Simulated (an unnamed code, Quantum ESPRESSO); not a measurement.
## CsI: heat capacity C_V against temperature, fitted and tested on a withheld row

System: CsI, 1 Cs and 1 I in the cell, space group Fm-3m. Cell as run: a = 5.271, b = 5.271, c = 5.271 Å, angles 60.0, 60.0, 60.0°, 2 atoms.

Method: DFT LDA, scalar-relativistic, plane waves, PseudoDojo stringent norm-conserving pseudopotentials (Quantum ESPRESSO 7.5). Settings shared by all rows: cutoff 76 Ry, 4×4×4 k-mesh, fixed occupations, 2×2×2 q-mesh, acoustic sum rule “crystal”, DOS mesh 10×10×10. These are harmonic frequencies at zero temperature: anharmonic shifts and linewidths and thermal expansion are left out. Spin-orbit coupling is left out, which can matter for the heavy elements here. The unnamed code's log warns that force constants on this k mesh are to be taken as unconverged, an error that the frequencies of both programs share. The structure comes from a database and need not be the phase that is stable at ambient conditions.

Harmonic thermodynamic functions per atom, summed over the density of states scaled to three modes an atom; melting is ignored.

Results; the value marked ? is withheld:

| temperature (K) | heat capacity C_V (J/mol-atom/K) |
| --- | --- |
| 0 | 0.00 |
| 50 | 20.22 |
| 100 | 23.60 |
| 200 | ? |
| 300 | 24.79 |
| 400 | 24.86 |
| 500 | 24.89 |
| 600 | 24.90 |
| 700 | 24.92 |
| 800 | 24.92 |
| 900 | 24.93 |
| 1000 | 24.93 |

**Question.** Fit the rows given and predict the heat capacity C_V at temperature = 200 K.

**Law.** At high temperature the harmonic heat capacity approaches 3R as C_V = 3R (1 − Θ²/20T² + b/T⁴), a parabola in 1/T², with Θ the second-moment Debye temperature. Only rows above 0.85 × 3R are used. In symbols, C_V = c0 + c1 w + c2 w², w = 10⁴/T², with heat capacity C_V in J/mol-atom/K.

**Fit.** Least squares on 9 rows gives c0 = 24.9444, c1 = -1.3877 and c2 = 0.043306.

| temperature (K) | w | computed | fit | computed − fit |
| --- | --- | --- | --- | --- |
| 100 | 1 | 23.60 | 23.600 | 0.000 |
| 300 | 0.11111 | 24.79 | 24.791 | -0.001 |
| 400 | 0.0625 | 24.86 | 24.858 | 0.002 |
| 500 | 0.04 | 24.89 | 24.889 | 0.001 |
| 600 | 0.027778 | 24.90 | 24.906 | -0.006 |
| 700 | 0.020408 | 24.92 | 24.916 | 0.004 |
| 800 | 0.015625 | 24.92 | 24.923 | -0.003 |
| 900 | 0.012346 | 24.93 | 24.927 | 0.003 |
| 1000 | 0.01 | 24.93 | 24.931 | -0.001 |

The intercept, 24.94, stands against 3R = 24.94 J/(mol K). From the linear term, Θ = √(−20 × 10⁴ c1 / c0) = 105 K.

**Prediction.** At temperature = 200 K, w = 0.25, so the law predicts 24.600 J/mol-atom/K. The computed value is 24.60 J/mol-atom/K, within one unit of its last digit of the prediction. The row lies between fitted rows, so this is an interpolation. The miss is of the size of the rounding of the printed values.

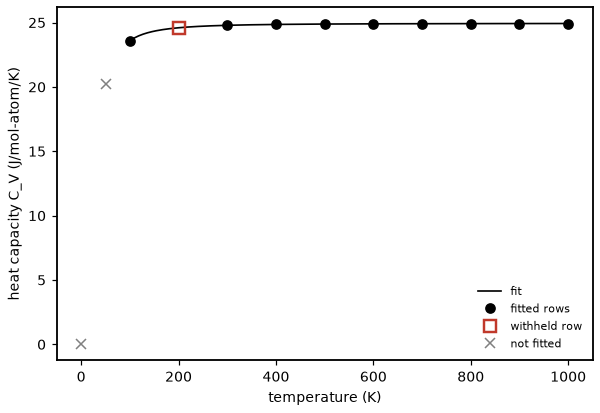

The rows, the fitted law and the withheld row.

Measured cost of this study's runs, whether or not they are used above (LDA, CsI, 2 atoms, k-mesh 4×4×4, cutoff 76 Ry), on shared hosts:

| program | run | q-mesh | hardware | wall time |
| --- | --- | --- | --- | --- |
| Quantum ESPRESSO's pw.x | SCF | – | 2 MPI ranks of Intel Xeon Platinum 8375C at 2.90GHz (Ice Lake) | 11 s |
| Quantum ESPRESSO's ph.x | phonons by linear response | 2×2×2 | 2 MPI ranks of Intel Xeon Platinum 8375C at 2.90GHz (Ice Lake) | 10 min |
| Quantum ESPRESSO's matdyn.x | phonon density of states | 2×2×2 | 1 thread of Intel Xeon Platinum 8375C at 2.90GHz (Ice Lake) | 1.5 s |

Each time is that of one step. Some steps read the files of earlier runs, which need not all be listed here.

[Hosts, paths, dates, database ids (printed as entryN), source tags and the programs' standing remarks are cut or masked in the printed files.]
